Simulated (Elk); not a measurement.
**Ag: a single-point run**

Aim: a sound single-point run of Ag.

This is Ag in the hcp structure; at room conditions it is fcc.

Method: DFT, LDA (Perdew-Wang), all-electron APW+lo, Dirac cores, scalar-relativistic bands; ground state, in Elk 11.2.3 (patched build).

### Step 1. The starting structure

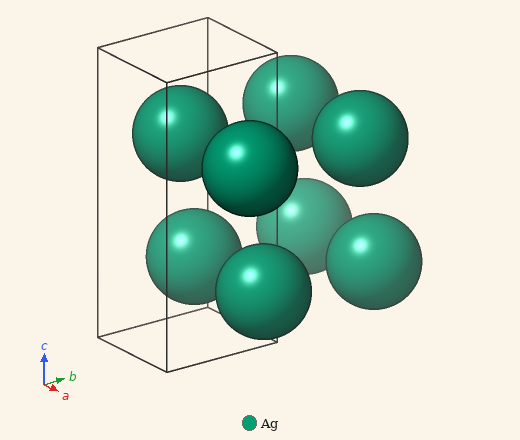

The starting structure, seen slightly off an axis (silver teal). 2×2×1 cells are drawn.

Coordinates:

```xyz
2
Lattice="2.9300 0.0000 0.0000 -1.4650 2.5375 0.0000 0.0000 0.0000 4.7900" Properties=species:S:1:pos:R:3 pbc="T T T"
Ag    0.0000    1.6916    1.1975
Ag    1.4650    0.8458    3.5925
```

### Step 2. Input and run

elk.in reads:

```
tasks
  0

xctype
  3

rgkmax
  high

gmaxvr
  14.0

lmaxapw
  9

lmaxo
  7

lmaxi
  2

nrmtscf
  1.5

lradstp
  4

nempty
  5

epspot
  1e-06

epsengy
  0.0001

maxscl
  80

swidth
  0.001

sppath
  './'

avec
  5.53689754517 0.00000000000 0.00000000000
  -2.76844877258 4.79509393226 0.00000000000
  0.00000000000 0.00000000000 9.05178813696

atoms
  1
  'Ag.in'
  2
  0.333333333333 0.666666666667 0.250000000000   0.000 0.000 0.000
  0.666666666667 0.333333333333 0.750000000000   0.000 0.000 0.000

ngridk
  10 10 6
```

On the command line:

```console
$ OMP_NUM_THREADS=1 elk
```

The log of the run:

```text
┌─────────────────────────────────┐
│ Elk code version 11.2.3 started │
└─────────────────────────────────┘

Error(readinput): error reading from elk.in
Problem occurred in 'rgkmax' block
Check input convention in manual
```

Wall time 0.01 s (1 thread of Arm Neoverse V1, shared host); peak memory 0.05 GiB.

### Step 3. Reading the log

The run ended at the input check. Its message: «Error(readinput): error reading from elk.in Problem occurred in 'rgkmax' block Check input convention in manual»

A value is not one that its key takes.

The usual advice: give a value of the kind that the key takes.

### Step 4. Again, with the input mended

elk.in: that of step 2 with these lines changed.

```diff
@@ -7,3 +7,3 @@
 rgkmax
-  high
+  7.5
 
@@ -37,3 +37,3 @@
 maxscl
-  80
+  150
```

On the command line:

```console
$ OMP_NUM_THREADS=1 elk
```

The main lines of its log:

```text
┌─────────────────────────┐
│ Elk code version 11.2.3 │
└─────────────────────────┘

All units are atomic (Hartree, Bohr, etc.)

┌─────────────────────────────────────────────────┐
│ Ground-state run starting from atomic densities │
└─────────────────────────────────────────────────┘

Lattice vectors :
   5.536897545       0.000000000       0.000000000
  -2.768448773       4.795093932       0.000000000
   0.000000000       0.000000000       9.051788137

Reciprocal lattice vectors :
   1.134784463      0.6551681152      -0.000000000
   0.000000000       1.310336230       0.000000000
   0.000000000      -0.000000000      0.6941374690

Unit cell volume      :    240.3244665
Brillouin zone volume :    1.032147151

Muffin-tin inner radius fraction :   0.1000000000E-01

Nuclei treated as point charges

Species : 1 (Ag)
 parameters loaded from : Ag.in
 name : silver
 nuclear charge    :   -47.00000000
 electronic charge :    47.00000000
 atomic mass :    196631.6998
[... 137 lines left out ...]
 Madelung                    :     -12902.471216774
 xc potential                :     -383.28505160504
 exchange                    :     -280.12710537070
 correlation                 :     -8.9455981947267
 electron entropic           :    -0.86677271303776E-04
 total energy                :     -10624.870558000

Density of states at Fermi energy :    27.68218206
 (states/Hartree/unit cell)

Estimated indirect band gap :   0.9031314543E-02
 from k-point 32 to k-point 40
Estimated direct band gap   :   0.8652045649E-01
 at k-point 39

Charges :
 core                        :    56.00000000
 valence                     :    38.00000000
 interstitial                :    2.347433407
 muffin-tins (core leakage)
  species : 1 (Ag)
   atom 1                    :    45.82628330     ( -0.1147228350E-05)
   atom 2                    :    45.82628330     ( -0.1147228350E-05)
 total in muffin-tins        :    91.65256659
 total calculated charge     :    93.99875105
 total charge                :    94.00000000
 error                       :   0.1248946352E-02

┌──────────────────────────────┐
│ Self-consistent loop stopped │
└──────────────────────────────┘

Wrote STATE.OUT
```

Run time: 14 s. Hardware: 1 thread of Arm Neoverse V1, shared host; peak memory 0.06 GiB.

### Step 5. Outcome

```
    quantity                     value
   first try                   refused
       cause   value of the wrong kind
  second try  converged, 15 SCF cycles
total energy           -289117.4540 eV
```

**Reading.** With the input mended the run converges in 15 SCF cycles.
